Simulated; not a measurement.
# Charge state −1 of V_O (site 2) in B2O3 (Cmc2_1), part 2 of 3

One charge state (−1) of a vacancy in B2O3 (Cmc2_1), run in a cell of 80 host atoms with 1 O taken out.

Plane-wave PAW DFT, PBEsol and LDA; relaxation and single points of a defect supercell at fixed charge in a uniform background.

So far: Starting point; Relaxing the atoms, PBEsol.

## (2) Relaxing the atoms, PBEsol (continued)

Level of this step: plane-wave PAW DFT, PBEsol; relaxation of all atoms of a defect supercell at fixed charge in a uniform background.

The steps of the relaxation:

```csv
step,energy less that of the first step (eV),largest force component (eV/Å)
1,0.0000,3.7997
2,-2.7284,1.8156
3,-3.9084,1.1769
4,-4.1831,0.8641
5,-4.2832,0.5209
6,-4.1877,0.6139
7,-4.3202,0.1800
8,-4.3204,0.2680
9,-4.3299,0.1529
10,-4.3320,0.0162
11,-4.3320,0.0162
12,-4.3320,0.0142
13,-4.3319,0.0397
14,-4.3321,0.0087
```

Relaxation steps 6, 13 were tried and not accepted.

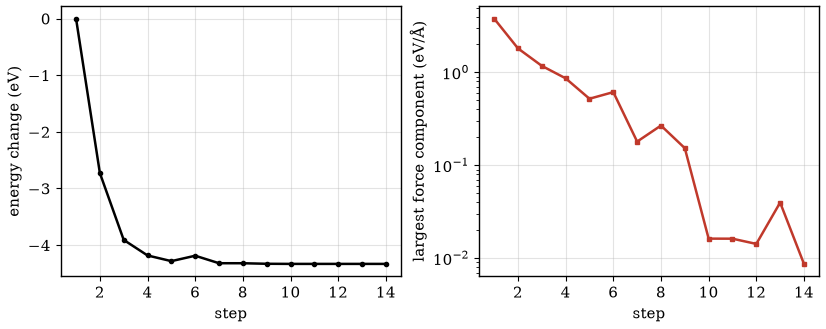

Energy and largest force along the relaxation.

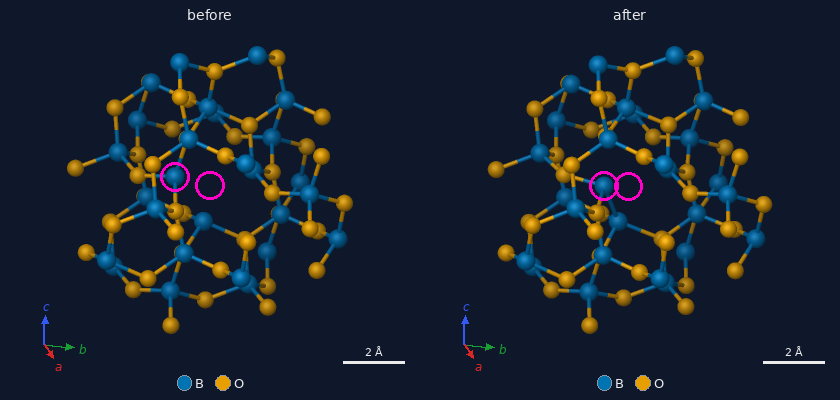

Before and after: the atoms that start within 5 Å of the centre. B72, which moves most, is ringed if it is among them. A ring with no atom in it marks the empty centre.

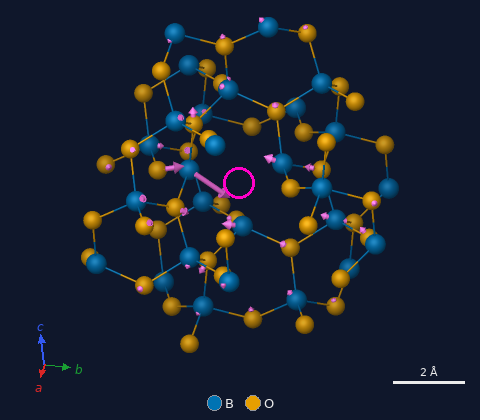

Displacements in the relaxation from the typed sites near the centre, exaggerated, the mean shift taken out; the longest in the cell stands for 0.61 Å. A ring marks the centre wherever it is empty.

The atoms that moved most (Å, from the sites as typed, ahead of the random displacement, the mean shift of all atoms taken out):

```csv
atom,dx,dy,dz,length
B72,0.073,0.432,-0.421,0.608
O56,0.073,0.253,0.000,0.263
B61,-0.023,-0.175,0.058,0.186
B32,-0.038,-0.138,0.086,0.168
O79,-0.010,0.013,0.136,0.137
O29,-0.081,-0.101,0.028,0.133
O49,0.005,0.101,-0.074,0.125
B24,-0.030,-0.096,0.053,0.113
```

The largest force component ends at 0.0087 eV/Å, within the tolerance of 0.01 eV/Å. The energy fell by 4.33 eV, counted from the randomly displaced start.

The atoms nearest to the centre after the run:

```csv
atom,distance (Å)
B72,0.971
B61,1.438
B32,1.443
O56,2.187
O29,2.275
O49,2.307
O27,2.346
O75,2.359
O25,2.405
```

Among the bonds that opened: O79–B72 1.50 to 2.05 Å.

Among the atoms that came to bonding distance: B61–B72 1.81 Å (from 2.54).

## (3) Single point

This run also reports how far each state near the gap is spread, and the spin density at the nuclei.

The input, qm1_M1.point/input.yaml:

```yaml
crystal:
  checkpoint: "../qm1_M1.relax.run"
  host: checkpoint
total_charge: -1
basis:
  ecutwfc: 420
  xc_grid: 2
hamiltonian:
  xc: pbesol
kpoints:
  mp_grid: { grid: [1, 1, 1], shift: [0.25, 0.25, 0.25] }
magnetization:
  spin_polarized: true
  initial_magnetization: 1
  spin_locking: { lock_magnetization: hard }
scf:
  occupations: { method: fixed }
  max_iter: 80
output:
  forces: true
  eigenvalues: true
  charged_corrections:
    epsilon: [3.12, 2.97, 3.02]
    static_epsilon: [6.32, 6.24, 6.26]
    defect_position: [0.539439, 0.669738, 0.459207]
  eigenstates: { localisation: true }
  populations: true
  efg: {}
  band_densities: [{ bands: [v1, v1] }, { bands: [c1, c1] }]
  write_density: true
  write_potential: true
  volumetric_format: npy
checkpoint:
  read: "../qm1_M1.relax.run"
  write: "../qm1_M1.point.run"
  compress: false
  write_wavefunctions: false
  write_every: 100000
```

On the command line:

```console
$ dft run input.yaml --threads 2 --pin off --max-ram 3768MiB --backend cpu --events-out ev --progress --plain --runs-dir out
```

Numbers of over 12 decimals in the logs are rounded to 6 here.

What it wrote:

```text
[...]
crystal.checkpoint: the structure is that of <dir>, a `relax` run, at its step 14: its result, under pbesol at a charge of -1 e; 79 atoms read, 0 with a starting moment; crystal.structure_sha256 for this input is
[...]
Crystal: 79 atoms, lattice volume = 598.497 Å³
Basis set: ecut = 420 eV, 11727 PW (Γ), exchange–correlation on 128×128×120 points (8 copies of the dense FFT grid, shifted against one another)
Bands: 269, of which v1, the nominal top of the filled ones, is band 190 counted from 1 (189 counted from 0)
Symmetry: 1 space group operations
[...]
k-points: 1
[...]
Stability of the state it starts from, as read at its close in the collinear treatment: not read negative (Ritz values of 1 − χ₀K, real part plus size of imaginary part, from 1.1 to 1.5, by its mixing steps under no symmetry); [...]
Starting moments: Σ|m| = 1 μB on 79 of 79 sites; this step starts from the density that it was given
[...]
SCF iter   1: F=—  HF=-31303.565607 eV  |F-HF|=—  |Δ(HF+E_count)|=         —  Δρ=5.05e-7 (↑4.93e-7 ↓5.05e-7)  dr2=3.89e-9  dr2_m=1.46e-10  M=1.000 μB ∫|m|=1.051 μB  β_m=0.30  ethr=3.23e-12  ⟨swp⟩=4.0  Hψ=1268  notcnv=0
[...]
SCF iter   2: F=-31303.565607 eV  HF=-31303.565607 eV  |F-HF|=5.17e-10  |Δ(HF+E_count)|=  1.82e-11  Δρ=2.99e-7 (↑2.99e-7 ↓2.92e-7)  dr2=1.41e-9  dr2_m=8.68e-11  M=1.000 μB ∫|m|=1.051 μB  ethr=1.03e-12  ⟨swp⟩=6.5  Hψ=2156  notcnv=0
SCF 1 converged in 2 iterations: F = -31303.565607 eV  dr2 = 1.41e-9
[...]
SCF converged after 2 iterations
[...]
Magnetization: 1.0000 μB (190.0000 up, 189.0000 down)
Absolute magnetization: 1.0535 μB (∫|ρ↑−ρ↓|, with the PAW one-centre terms)
[...]
Per-site moments (μB) at R_I (Å): [(5.709192977189176e-5, 0.574291), (3.4321819610325314e-5, 0.567804), (0.000144066, 0.571818), [... 76 left out ...]
Free energy (F): -31303.565607 eV
[...]
Internal energy: -31303.565607 eV  (E = F + TS)
E sigma→0 (E₀):  -31303.565607 eV
Fermi energy:    9.356633 (↑ 9.356633, ↓ 6.364967) eV
[...]
--- Forces (eV/Å), atoms counted from 1 ---
  atom   1  B      0.00071551    -0.00094379     0.00044694
  atom   2  B     -0.00075001     0.00005792     0.00050252
  [... 22 atoms left out ...]
  atom  25  O      0.00149800     0.00115427    -0.00174676
  [... 1 atom left out ...]
  atom  27  O      0.00160397     0.00170300    -0.00207453
  [... 1 atom left out ...]
  atom  29  O      0.00016489     0.00108763    -0.00004209
  [... 2 atoms left out ...]
  atom  32  B      0.00426797     0.00355753    -0.00053412
  [... 4 atoms left out ...]
  atom  37  O      0.00032042    -0.00006024    -0.00173631
  [... 11 atoms left out ...]
  atom  49  O      0.00118645    -0.00147756     0.00015039
  [... 6 atoms left out ...]
  atom  56  O      0.00314362    -0.00004801     0.00233523
  [... 4 atoms left out ...]
  atom  61  B     -0.00121318     0.00466725    -0.00866805
  [... 10 atoms left out ...]
  atom  72  B     -0.00225652    -0.00842504     0.00742896
  [... 2 atoms left out ...]
  atom  75  O     -0.00483686    -0.00025034     0.00090566
  [... 4 atoms left out ...]
  max |Σ_I F_I| component: 1.09e-5 eV/Å
--- PAW observables at the nuclei: V_zz in 10²¹ V/m², potentials from the cell's mean, atoms counted from 1 ---
  [... 48 lines on atoms farther from the defect left out ...]
  atom  25  O  V_zz =   +11.082938   η = 0.1678   by run symmetry: allowed
            electrostatic potential = -621.723247 V   contact ρ = 2139.734062 e/Å³   contact ρ_s (e/Å³): all electrons +0.009371, valence +0.039887
  [... 2 lines on atoms farther from the defect left out ...]
  atom  27  O  V_zz =   -13.404609   η = 0.0542   by run symmetry: allowed
[...]
atom  29  O  V_zz =   -13.550343   η = 0.0793   by run symmetry: allowed
[...]
atom  32  B  V_zz =    -1.199118   η = 0.8527   by run symmetry: allowed
[...]
atom  37  O  V_zz =   -12.645812   η = 0.1513   by run symmetry: allowed
[...]
atom  49  O  V_zz =   -13.659350   η = 0.3206   by run symmetry: allowed
[...]
atom  56  O  V_zz =   +11.985148   η = 0.2097   by run symmetry: allowed
[...]
atom  61  B  V_zz =    -1.776818   η = 0.7300   by run symmetry: allowed
[...]
atom  72  B  V_zz =    +1.509120   η = 0.8794   by run symmetry: allowed
[...]
atom  75  O  V_zz =   +12.144080   η = 0.1647   by run symmetry: allowed
[...]
F Makov-Payne    = n/a  (the rows are of the electrons' constant alone; dft place-levels tells what screens the charge)
[...]
--- Band table (eV) ---
[...]
--- Löwdin populations: 79 sites ---
  site symbol       q [e]    m [muB]
     0      B      2.4159     0.0005
     1      B      2.4172     0.0005
  [... 22 atoms left out ...]
    24      O      6.3960     0.0174
  [... 1 atom left out ...]
    26      O      6.3092    -0.0022
  [... 1 atom left out ...]
    28      O      6.3094     0.0041
  [... 2 atoms left out ...]
    31      B      2.5886     0.2965
  [... 4 atoms left out ...]
    36      O      6.2980     0.0107
  [... 11 atoms left out ...]
    48      O      6.3116    -0.0011
  [... 6 atoms left out ...]
    55      O      6.3698     0.0412
  [... 4 atoms left out ...]
    60      B      2.6263     0.1606
  [... 10 atoms left out ...]
    71      B      2.7505     0.2766
  [... 2 atoms left out ...]
    74      O      6.3918     0.0148
  [... 4 atoms left out ...]
  spilling = 0.007317 (of n_electrons = 379.000000)
--- Band densities, each state counted as filled ---
  window                                       electrons  max residual (eV)  cut levels
  bands: [v1, v1]                    1.000000 + 1.000000             1.1e-5           0
  bands: [c1, c1]                    1.000000 + 1.000000             6.3e-5           0
```

It took 36 s on 2 threads of Arm Neoverse V2, shared host; peak memory 1.7 GiB.

States next to the filling edge at the first k-point, on the run's own zero (eigenstates.tsv). The participation number counts the atoms that a state is spread over, of 79; bands count from 0.

```csv
spin,band,energy (eV),occupation,participation,largest share on,share
down,183,5.459,1.00,32.9,O35,0.07
down,184,5.490,1.00,24.5,O35,0.12
down,185,5.530,1.00,32.2,O35,0.07
down,186,5.611,1.00,13.3,O56,0.20
down,187,5.854,1.00,7.4,O79,0.30
down,188,6.365,1.00,10.3,O56,0.18
down,189,10.324,0.00,6.5,B72,0.26
down,190,13.719,0.00,12.5,B72,0.24
down,191,14.048,0.00,16.9,B61,0.13
down,192,14.401,0.00,60.1,B72,0.04
down,193,14.478,0.00,61.4,O8,0.03
up,184,5.464,1.00,25.6,O35,0.11
up,185,5.514,1.00,30.7,O35,0.09
up,186,5.585,1.00,14.1,O56,0.17
up,187,5.800,1.00,8.8,O79,0.28
up,188,6.091,1.00,10.8,O56,0.22
up,189,9.357,1.00,6.9,B72,0.24
up,190,13.530,0.00,10.9,B72,0.26
up,191,13.754,0.00,11.0,B72,0.20
up,192,14.243,0.00,31.0,B72,0.10
up,193,14.454,0.00,65.4,O8,0.03
up,194,14.524,0.00,55.9,B64,0.05
```

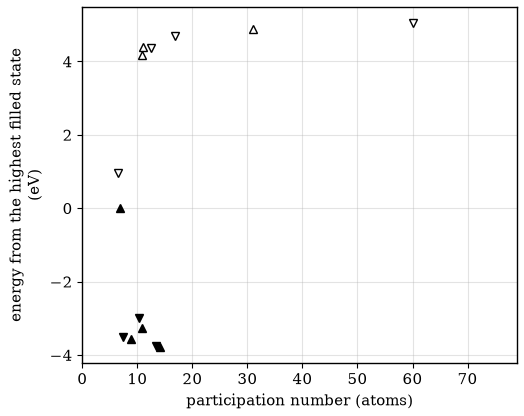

States next to the filling edge at the first k-point: energy against spread. Filled marks are occupied, open marks empty; triangles up and down are the spins.

Under PBEsol at one point at (¼, ¼, ¼), the highest filled state is spin up, spread over 7 of 79 atoms, and the lowest empty one, 0.97 eV above it, is spin down, spread over 6 of 79 atoms.

Valence electrons by atom (Löwdin), nearest atoms first, with the excess over far atoms of the same element, which can also hold differences between inequivalent host sites (the log counts sites from 0):

```csv
atom,distance from the centre (Å),electrons,excess
B72,0.97,2.750,0.334
B61,1.44,2.626,0.210
B32,1.44,2.589,0.173
O56,2.19,6.370,0.029
O29,2.27,6.309,-0.031
O49,2.31,6.312,-0.029
O27,2.35,6.309,-0.031
O75,2.36,6.392,0.051
```

The largest moments in the atoms' spheres: B32 0.08, B72 0.08, B61 0.06, O79 0.05, O56 0.02, O69 0.02 μB.

Isotropic hyperfine couplings from the contact spin densities (Fermi contact term with core polarisation, no dipolar part), the largest:

```csv
atom,isotope,distance from the centre (Å),contact spin density (e/Å³),A (MHz)
B32,11B,1.44,1.18,250.5
B61,11B,1.44,0.910,193.3
O79,17O,2.51,0.676,-60.7
O69,17O,2.49,0.531,-47.7
O75,17O,2.36,0.317,-28.5
B72,11B,0.97,-0.109,-23.2
O37,17O,2.49,0.252,-22.7
B63,11B,3.81,0.0509,10.8
B53,11B,3.74,0.0505,10.7
O56,17O,2.19,0.112,-10.1
```

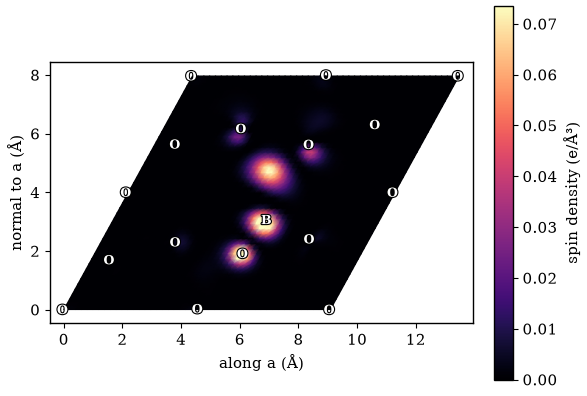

Spin density in the ab plane at fractional z = 0.459, through the centre, with atoms of O and B within 0.45 Å of it.

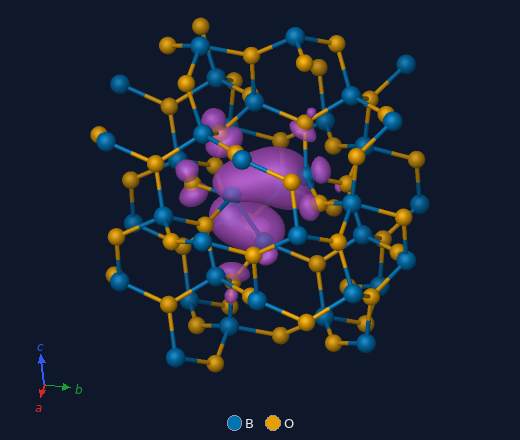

Surface of spin density = 0.024 e/Å³, which holds about 70 % of the integral of its size. Atoms within 5.5 Å of the centre are drawn.

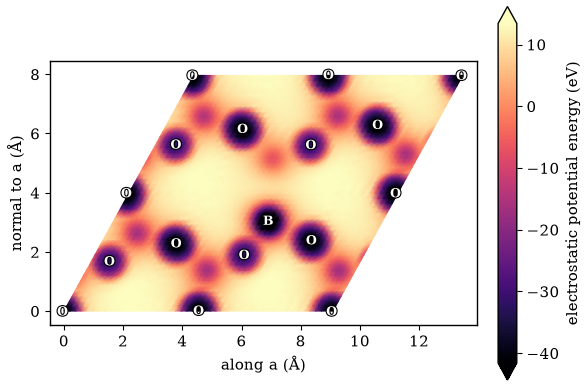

Electrostatic potential energy in the ab plane at fractional z = 0.459, through the centre, with atoms of O and B within 0.45 Å of it. With pseudopotentials it is smooth inside the atoms' cores, unlike the true potential.

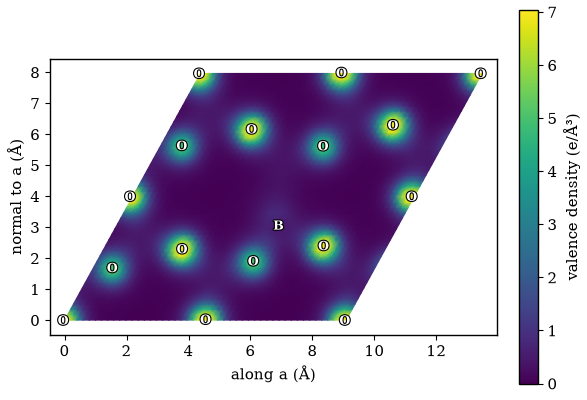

Valence density in the ab plane at fractional z = 0.459, through the centre, with atoms of O and B within 0.45 Å of it. It is the smooth field of the valence electrons, not physical close to the nuclei.

## (4) Single point on the relaxed structure, LDA

LDA on the same structure is run to see how far the result rests on the functional, though not on the errors that semilocal functionals share.

The input, qm1_M1.lda/input.yaml:

```yaml
crystal:
  checkpoint: "../qm1_M1.relax.run"
  host: checkpoint
total_charge: -1
basis:
  ecutwfc: 420
  xc_grid: 2
hamiltonian:
  xc: lda
kpoints:
  mp_grid: { grid: [1, 1, 1], shift: [0.25, 0.25, 0.25] }
magnetization:
  spin_polarized: true
  initial_magnetization: 1
  spin_locking: { lock_magnetization: hard }
scf:
  occupations: { method: fermi_dirac, width: 0.01 }
  max_iter: 80
output:
  forces: true
  eigenvalues: true
  charged_corrections:
    epsilon: [3.12, 2.97, 3.02]
    static_epsilon: [6.32, 6.24, 6.26]
    defect_position: [0.539439, 0.669738, 0.459207]
checkpoint:
  write: "../qm1_M1.lda.run"
  compress: false
  write_wavefunctions: false
  write_every: 100000
```

What it wrote:

```text
[...]
Crystal: 79 atoms, lattice volume = 598.497 Å³
Basis set: ecut = 420 eV, 11727 PW (Γ), exchange–correlation on 128×128×120 points (8 copies of the dense FFT grid, shifted against one another)
Bands: 269, of which v1, the nominal top of the filled ones, is band 190 counted from 1 (189 counted from 0)
Symmetry: 1 space group operations
[...]
k-points: 1
[...]
Starting moments: Σ|m| = 1 μB on 79 of 79 sites
[...]
SCF iter   1: F=—  HF=-30976.394449 eV  |F-HF|=—  |Δ(HF+E_count)|=         —  Δρ=6.09e-2 (↑6.09e-2 ↓6.08e-2)  dr2=6.80e1  dr2_m=1.69e-1  M=1.000 μB ∫|m|=1.018 μB  β_m=0.30  ethr=3.10e-3  ⟨swp⟩=6.0  Hψ=2064  notcnv=0  defer=84
[...]
atom   1  B     -0.01817256     0.02560072    -0.00810145
  atom   2  B      0.02728728    -0.02876085    -0.02103404
  [... 22 atoms left out ...]
  atom  25  O     -0.02724967    -0.25389936     0.12634031
  [... 1 atom left out ...]
  atom  27  O     -0.03144543     0.09396890    -0.07110117
  [... 1 atom left out ...]
  atom  29  O     -0.02257269     0.00274378    -0.05690879
  [... 2 atoms left out ...]
  atom  32  B      0.17390859     0.12596439     0.06698677
  [... 4 atoms left out ...]
  atom  37  O     -0.05541663     0.04882066    -0.07565411
  [... 11 atoms left out ...]
  atom  49  O     -0.01000487    -0.05908703    -0.14629089
  [... 6 atoms left out ...]
  atom  56  O     -0.04027986     0.23631538     0.04366218
  [... 4 atoms left out ...]
  atom  61  B     -0.07728495     0.00769662    -0.21426164
  [... 10 atoms left out ...]
  atom  72  B     -0.13113297    -0.23820582    -0.00629884
  [... 2 atoms left out ...]
  atom  75  O      0.00198238     0.21301691     0.15409858
  [... 4 atoms left out ...]
  max |Σ_I F_I| component: 5.14e-5 eV/Å
[...]
--- Band table (eV) ---
[...]
[key lines of the parts left out:]
SCF converged after 10 iterations
Magnetization: 1.0000 μB (190.0000 up, 189.0000 down)
Free energy (F): -30953.468073 eV
Fermi energy:    9.590983 (↑ 11.239407, ↓ 8.059831) eV
```

Wall time 42 s (2 threads); peak memory 1.8 GiB; 82 s of CPU time.

In the SCF lines HF is the Harris–Foulkes energy and dr2 the Hartree energy of the density residual, in eV; the loop may stop once dr2 is under the threshold and the program's other checks hold. Hψ counts applications of the Hamiltonian.

Under LDA at one point at (¼, ¼, ¼) the largest force component on this structure is 0.25 eV/Å, so it isn't at rest in these settings. Filled and empty levels lie 0.76 eV apart, against 0.97 eV under PBEsol at the same k-points.

The largest moments in the atoms' spheres: B72 0.08, B32 0.08, B61 0.06, O79 0.05, O56 0.02, O69 0.02 μB.

(Part 2 of 3 ends here.)

[Logs are printed without paths, hosts, clocks, repeated set-up lines and the standing remarks that a program may print on its own settings, such as how far it seeks lower states.]

[Hosts, paths, dates, database ids (printed as entryN), source tags and the programs' standing remarks are cut or masked in the printed files.]

[A defect's name tells the site on which it was built; relaxed atoms can leave that site.]

[For some hosts the program warned that the k-mesh of the response run may be too coarse for force constants and the static dielectric constant; such warnings are not shown here.]
